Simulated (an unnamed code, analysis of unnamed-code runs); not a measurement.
# MgO (Fm-3m): V_O (F centre), q = +1, part 2 of 2

Wanted: the geometry of V_O (F centre) at charge +1 in MgO (Fm-3m), and the states that it brings. We take a cell of 64 host atoms with 1 O taken out.

unnamed code; plane-wave PAW DFT, PBE; relaxation and single points of a defect supercell at fixed charge in a uniform background.

So far: Set-up; Relaxation, PBE.

## (3) Levels and charges at this geometry

Level of this step: plane-wave PAW DFT, PBE; single point of a charged defect supercell on the structure relaxed with PBE (unnamed code).

This run also reports how far each state near the gap is spread, and the spin density at the nuclei.

Input file qp1_M1.point/input.yaml:

```yaml
crystal:
  checkpoint: "../qp1_M1.relax_smeared.run"
  host: checkpoint
total_charge: 1
basis:
  ecutwfc: 420
  xc_grid: 2
hamiltonian:
  xc: pbe
kpoints:
  mp_grid: { grid: [1, 1, 1] }
magnetization:
  spin_polarized: true
  initial_magnetization: 1
  spin_locking: { lock_magnetization: hard }
scf:
  occupations: { method: fermi_dirac, width: 0.01 }
  max_iter: 60
output:
  forces: true
  eigenvalues: true
  charged_corrections:
    epsilon: 3.24
    static_epsilon: 11.19
    defect_position: [0.25, 0.5, 0.5]
  eigenstates: { localisation: true }
  populations: true
  efg: {}
  band_densities: [{ bands: [v1, v1] }, { bands: [c1, c1] }]
  write_density: true
  write_potential: true
  volumetric_format: npy
checkpoint:
  read: "../qp1_M1.relax_smeared.run"
  write: "../qp1_M1.point.run"
  compress: false
  write_wavefunctions: false
  write_every: 100000
```

Started as:

```sh
$ dft run input.yaml --threads 4 --pin off --max-ram 7536MiB --backend cpu --events-out ev --progress --plain --runs-dir out
```

Numbers of over 12 decimals in the logs are rounded to 6 here.

Output:

```text
[...]
Warning: the atoms were moved onto the symmetric positions of the space group found under crystal.symmetry.tolerance 1.0e-5 (fractional; [...]
Warning: checkpoint.read: the run can stay near the saved state's solution: 58 site(s) moved relative to the saved geometry (max |Δs| = 3.548e-6 fractional); [...]
crystal.checkpoint: the structure is that of <dir>, a `relax` run, at its step 5: its result, under pbe at a charge of 1 e; 63 atoms read, 0 with a starting moment; crystal.structure_sha256 for this input is
[...]
Crystal: 63 atoms, lattice volume = 615.731 Å³
Basis set: ecut = 420 eV, 12053 PW (Γ), exchange–correlation on 120×120×120 points (8 copies of the dense FFT grid, shifted against one another)
Bands: 316, of which v1, the nominal top of the filled ones, is band 253 counted from 1 (252 counted from 0)
Symmetry: 48 space group operations
[...]
k-points: 1
[...]
Starting moments: Σ|m| = 1 μB on 63 of 63 sites; this step starts from the density that it was given
[...]
iter 1 solved again at ethr=3.85e-9 eV; its pass at ethr=3.10e-3 eV (dr2=1.94e-5 eV) is discarded
[...]
SCF iter   2: F=-79250.904008 eV  HF=-79250.904008 eV  |F-HF|=1.27e-9  |Δ(HF+E_count)|=   9.53e-6  Δρ=4.44e-7 (↑3.90e-7 ↓4.44e-7)  dr2=3.37e-9  dr2_m=7.67e-11  M=1.000 μB ∫|m|=1.050 μB  ethr=3.02e-12  ⟨swp⟩=12.5  Hψ=3773  notcnv=0
SCF 1 converged in 2 iterations: F = -79250.904008 eV  dr2 = 3.37e-9
[...]
SCF converged after 2 iterations
Magnetization: 1.0000 μB (253.0000 up, 252.0000 down)
Absolute magnetization: 1.0496 μB (∫|ρ↑−ρ↓|, with the PAW one-centre terms)
[...]
Per-site moments (μB) at R_I (Å): [(0.000322699, 0.874843), (8.52069154893149e-5, 0.877341), (0.00124694, 0.871401), [... 60 left out ...]
Free energy (F): -79250.904008 eV
[...]
Internal energy: -79250.904008 eV  (E = F + TS)
E sigma→0 (E₀):  -79250.904008 eV
Fermi energy:    10.031107 (↑ 10.977499, ↓ 9.174074) eV
[...]
--- Forces (eV/Å), atoms counted from 1 ---
  atom   1  Mg    -0.00003431     0.00000000     0.00000000
  atom   2  Mg    -0.00014827    -0.00014827    -0.00014827
  [... 9 atoms left out ...]
  atom  12  Mg    -0.00000000     0.00064923     0.00000000
  [... 6 atoms left out ...]
  atom  19  Mg    -0.00000000     0.00000000     0.00064923
  [... 4 atoms left out ...]
  atom  24  O      0.00000000    -0.00029967     0.00029967
  atom  25  Mg     0.00064923    -0.00000000    -0.00000000
  [... 1 atom left out ...]
  atom  27  Mg     0.00000000     0.00000000    -0.00064923
  atom  28  Mg    -0.00000000    -0.00064923    -0.00000000
  atom  29  O      0.00029967     0.00000000    -0.00029967
  atom  30  O      0.00029967    -0.00029967    -0.00000000
  atom  31  O      0.00000000    -0.00029967    -0.00029967
  [... 24 atoms left out ...]
  atom  56  Mg    -0.00064923    -0.00000000     0.00000000
  [... 7 atoms left out ...]
  max |Σ_I F_I| component: 6.51e-19 eV/Å
--- PAW observables at the nuclei: V_zz in 10²¹ V/m², potentials from the cell's mean, atoms counted from 1 ---
  [... 22 lines on atoms farther from the defect left out ...]
  atom  12  Mg V_zz =    +1.178601   η = 0.0000   by run symmetry: allowed
            electrostatic potential = -1104.059141 V   contact ρ = 7796.858535 e/Å³   contact ρ_s (e/Å³): all electrons +0.319624, valence +0.314811
  [... 12 lines on atoms farther from the defect left out ...]
  atom  19  Mg V_zz =    +1.178601   η = 0.0000   by run symmetry: allowed
[...]
atom  24  O  V_zz =    +1.143988   η = 0.5141   by run symmetry: allowed
[...]
atom  25  Mg V_zz =    +1.178601   η = 0.0000   by run symmetry: allowed
[...]
atom  27  Mg V_zz =    +1.178601   η = 0.0000   by run symmetry: allowed
[...]
atom  28  Mg V_zz =    +1.178601   η = 0.0000   by run symmetry: allowed
[...]
atom  29  O  V_zz =    +1.143988   η = 0.5141   by run symmetry: allowed
[...]
atom  30  O  V_zz =    +1.143988   η = 0.5141   by run symmetry: allowed
[...]
atom  31  O  V_zz =    +1.143988   η = 0.5141   by run symmetry: allowed
[...]
atom  56  Mg V_zz =    +1.178601   η = 0.0000   by run symmetry: allowed
[...]
--- Charged-cell corrections in eV (Makov–Payne, q = +1.000 e, ε = 3.240 of the electrons, 11.190 with the ions) ---
[...]
E_corr1          = +0.741113  (monopole, q²α_M/2εL)
  F Makov-Payne    = n/a  (the rows are of the electrons' constant alone; dft place-levels tells what screens the charge)
[...]
--- Band table (eV) ---
[...]
--- Löwdin populations: 63 sites ---
  site symbol       q [e]    m [muB]
     0     Mg      8.4677     0.0028
     1     Mg      8.4659     0.0002
  [... 9 atoms left out ...]
    11     Mg      8.5334     0.0716
  [... 6 atoms left out ...]
    18     Mg      8.5334     0.0716
  [... 4 atoms left out ...]
    23      O      7.3783     0.0167
    24     Mg      8.5334     0.0716
  [... 1 atom left out ...]
    26     Mg      8.5334     0.0716
    27     Mg      8.5334     0.0716
    28      O      7.3783     0.0167
    29      O      7.3783     0.0167
    30      O      7.3783     0.0167
  [... 24 atoms left out ...]
    55     Mg      8.5334     0.0716
  [... 7 atoms left out ...]
  spilling = 0.009610 (of n_electrons = 505.000000)
--- Band densities, each state counted as filled ---
  window                                       electrons  max residual (eV)  cut levels
  bands: [v1, v1]                    1.000000 + 1.000000             4.1e-5           0
  bands: [c1, c1]                    1.000000 + 1.000000             2.1e-5           0
```

Run time: 4.2 s. Hardware: 4 threads of AMD EPYC 9R45, shared host; peak memory 1.3 GiB; 14 s of CPU time.

From eigenstates.tsv, first k-point; energies on the run's zero. The participation number counts the atoms that a state is spread over, of 63; bands count from 0.

```
spin  band  energy (eV)  occupation  participation  largest share on  share
down   246        7.106        1.00           20.6               O39   0.08
down   247        7.106        1.00           23.2               O47   0.06
down   248        7.106        1.00           20.2               O22   0.09
down   249        7.632        1.00           33.0               O38   0.04
down   250        7.632        1.00           32.7               O38   0.04
down   251        7.632        1.00           32.8               O38   0.04
down   252       10.705        0.00           18.3              Mg12   0.09
down   253       12.859        0.00           55.9              Mg12   0.03
down   254       14.622        0.00           19.5              Mg19   0.12
down   255       14.622        0.00           20.9              Mg25   0.11
down   256       14.622        0.00           21.2              Mg12   0.10
  up   247        7.101        1.00           19.4                O5   0.09
  up   248        7.101        1.00           18.9               O13   0.09
  up   249        7.625        1.00           32.4               O46   0.04
  up   250        7.625        1.00           32.5               O38   0.04
  up   251        7.625        1.00           32.7               O38   0.04
  up   252        9.357        1.00           14.5              Mg12   0.10
  up   253       12.598        0.00           62.2               O38   0.02
  up   254       14.094        0.00           15.6              Mg19   0.11
  up   255       14.094        0.00           15.6              Mg12   0.12
  up   256       14.094        0.00           16.3              Mg25   0.11
  up   257       15.408        0.00           42.3               O46   0.05
```

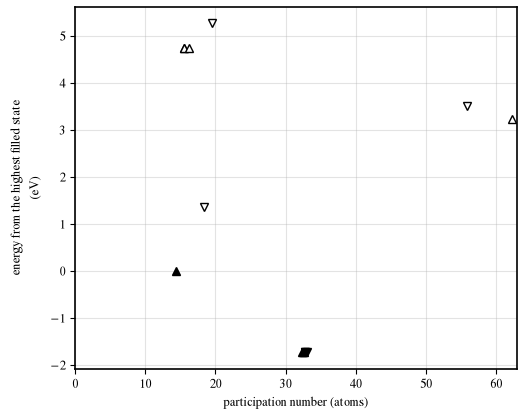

States next to the filling edge at the first k-point: energy against spread. Filled marks are occupied, open marks empty; triangles up and down are the spins.

Under PBE at the zone centre alone, the highest filled state is spin up, spread over 14 of 63 atoms, and the lowest empty one, 1.35 eV above it, is spin down, spread over 18 of 63 atoms.

Löwdin populations of the atoms near the centre, and their excess over far atoms of the same element, which can also hold differences between inequivalent host sites (the log counts sites from 0):

```
atom  distance from the centre (Å)  electrons  excess
Mg28                          2.22      8.533   0.066
Mg25                          2.23      8.533   0.066
Mg27                          2.23      8.533   0.066
Mg19                          2.23      8.533   0.066
Mg56                          2.23      8.533   0.066
Mg12                          2.24      8.533   0.066
 O30                          2.97      7.378  -0.002
 O31                          2.97      7.378  -0.002
```

The atoms' spheres hold 0.24 of the 1 μB, none over 0.02 μB.

Contact couplings A = (2/3) μ0 ge μB gN μN ρs / (2S h), for each element's most abundant magnetic isotope:

```
atom  isotope  distance from the centre (Å)  contact spin density (e/Å³)  A (MHz)
  O8      17O                          2.98                        0.226    -20.3
 O14      17O                          2.98                        0.226    -20.3
 O16      17O                          2.98                        0.226    -20.3
 O21      17O                          2.97                        0.226    -20.3
 O24      17O                          2.97                        0.226    -20.3
 O29      17O                          2.97                        0.226    -20.3
 O30      17O                          2.97                        0.226    -20.3
 O31      17O                          2.97                        0.226    -20.3
 O45      17O                          2.98                        0.226    -20.3
 O52      17O                          2.98                        0.226    -20.3
```

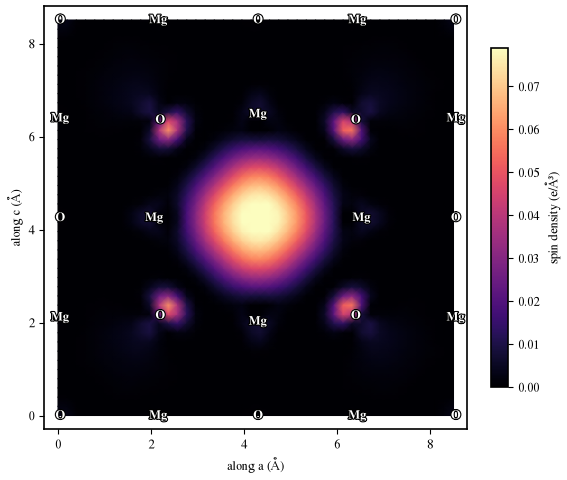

Spin density in the ac plane at fractional y = 0.500, through the centre, with atoms of Mg and O within 0.45 Å of it.

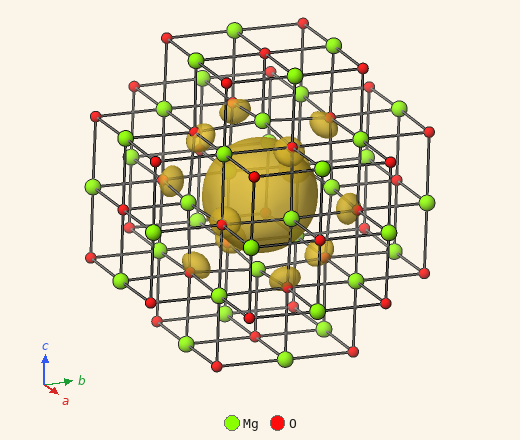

Surface of spin density = 0.012 e/Å³, which holds about 70 % of the integral of its size. Atoms within 5.5 Å of the centre are drawn.

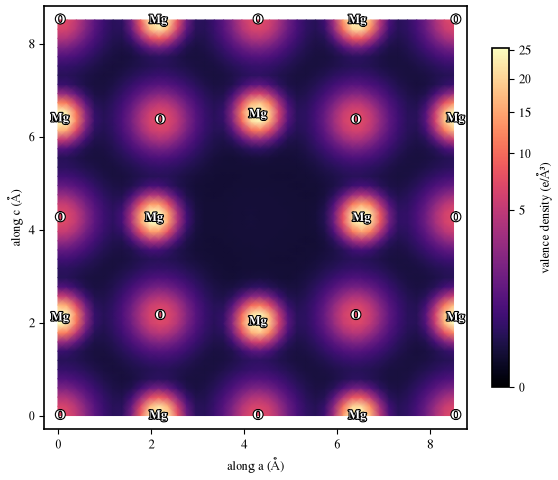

Valence density in the ac plane at fractional y = 0.500, through the centre, with atoms of Mg and O within 0.45 Å of it. It is the smooth field of the valence electrons, not physical close to the nuclei. The colour scale is stretched toward low values.

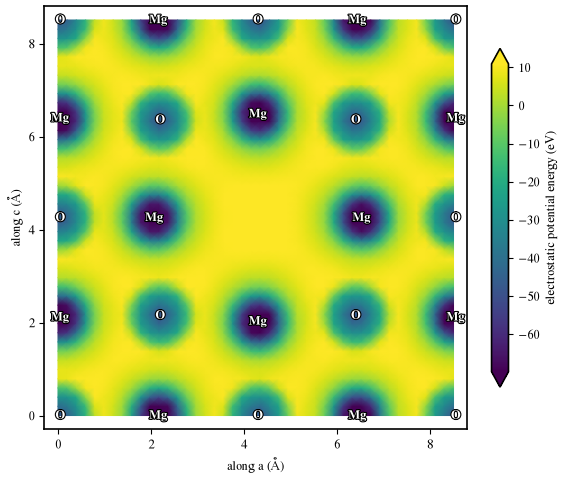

Electrostatic potential energy in the ac plane at fractional y = 0.500, through the centre, with atoms of Mg and O within 0.45 Å of it. With pseudopotentials it is smooth inside the atoms' cores, unlike the true potential.

From the caveats of place-levels on the PBE run of this state at the zone centre alone, each cut to its opening words:

- charge +1 (1 μB): it parts from the run at its places by a charge that spreads by about 1.5 Å along one vector (1.5 Å or more is wide), by its potential at epsilon 3.24, taken [...]
- charge +1 (1 μB): its only k-point is the zone centre, where a defect's energies can be off by tenths of an eV or more
- charge +1 (1 μB): flagged: stability check not made

## (4) Results

```
charge                                                                 : +1
total moment                                                           : 1.00 μB, locked in the input
energy gained in the first finished relaxation of this state as set up : 1.44 eV, from the randomly displaced start
largest displacement from the ideal sites                              : 0.10 Å
atoms nearest to the centre                                            : Mg 2.22, Mg 2.23, Mg 2.23, Mg 2.23, Mg 2.23, Mg 2.24 Å
correction by place-levels, image charge and alignment (PBE)           : 0.06 eV
highest filled state at the first k-point                              : spin up, spread over 14 of 63 atoms
lowest empty state at the first k-point                                : 1.35 eV above it, spin down, spread over 18 of 63 atoms
largest contact hyperfine coupling                                     : -20 MHz (17O, O8)
```

What this shows: At charge +1 the cell relaxes by 1.44 eV from its start (a figure that depends in part on that start) in its first finished relaxation; after the last one (PBE) atoms stand up to 0.10 Å from the ideal sites; at the first k-point the highest filled state is spread over 14 of 63 atoms and the lowest empty one lies 1.35 eV above it. place-levels (PBE) holds charge +1 at 1 μB, and puts (+1/0) at 2.34 eV above the valence top, with a gap of 4.45 eV. The energy fell by 1.442 eV from the randomly displaced start; against the sites as typed, Mg56 ends farthest off, by 0.10 Å, once the mean shift is taken out. Against a neutral run at the same places, place-levels reads the difference in charge as wide (1.50 Å where it is widest against the cell, wide from 1.47 Å); the carrier so read can be that of either run. Keep in mind: sampling at the zone centre alone can move energies of charged and open-shell states by tenths of an eV or more in cells of this size; the images are only 8.5 Å apart; PBE makes the gap too small and tends to spread out bound carriers.

[Logs are printed without paths, hosts, clocks, repeated set-up lines and the standing remarks that a program may print on its own settings, such as how far it seeks lower states.]

[Hosts, paths, dates, database ids (printed as entryN), source tags and the programs' standing remarks are cut or masked in the printed files.]

[A defect's name tells the site on which it was built; relaxed atoms can leave that site.]

[For some hosts the program warned that the k-mesh of the response run may be too coarse for force constants and the static dielectric constant; such warnings are not shown here.]
